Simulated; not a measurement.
# K vacancy in KZnF₃: how the atoms around it move

A K vacancy in KZnF₃, a crystal with space group Pm3̄m: charge state +1, in a supercell of 39 atoms. The atoms were relaxed with PBEsol.

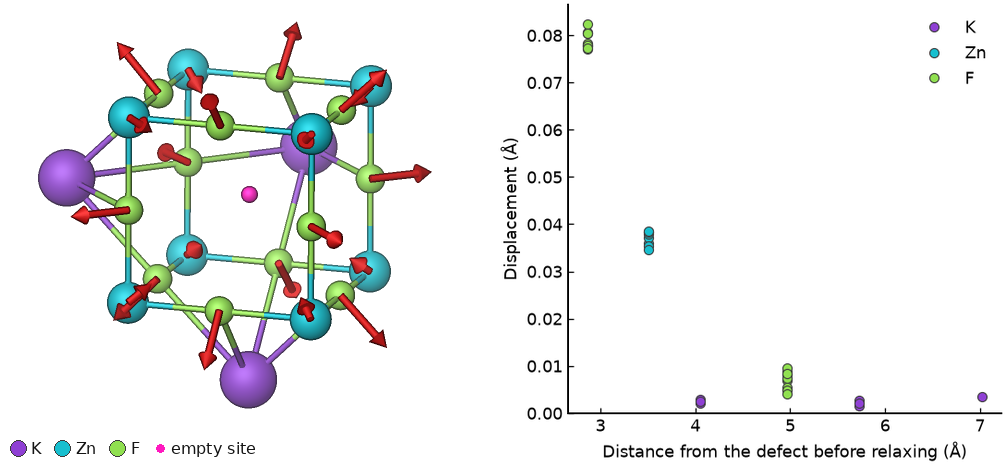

Left: the surroundings of the defect before relaxing, with arrows 18 times as long as the displacements. Right: how far each atom moves.

The nearest neighbours of the empty site are twelve F. Their distance from it grows from 2.87 to 2.94 Å on average. The largest displacement is 0.08 Å; beyond 4.1 Å, half the shortest distance between a defect and its periodic image, no atom moves by more than 0.01 Å.

Measured cost: 58 s on 2 threads of Arm Neoverse V2, shared host (relaxation of atoms, PBEsol, K7Zn8F24, 39 atoms, charge +1, k-mesh 1×1×1, cutoff 420 eV).
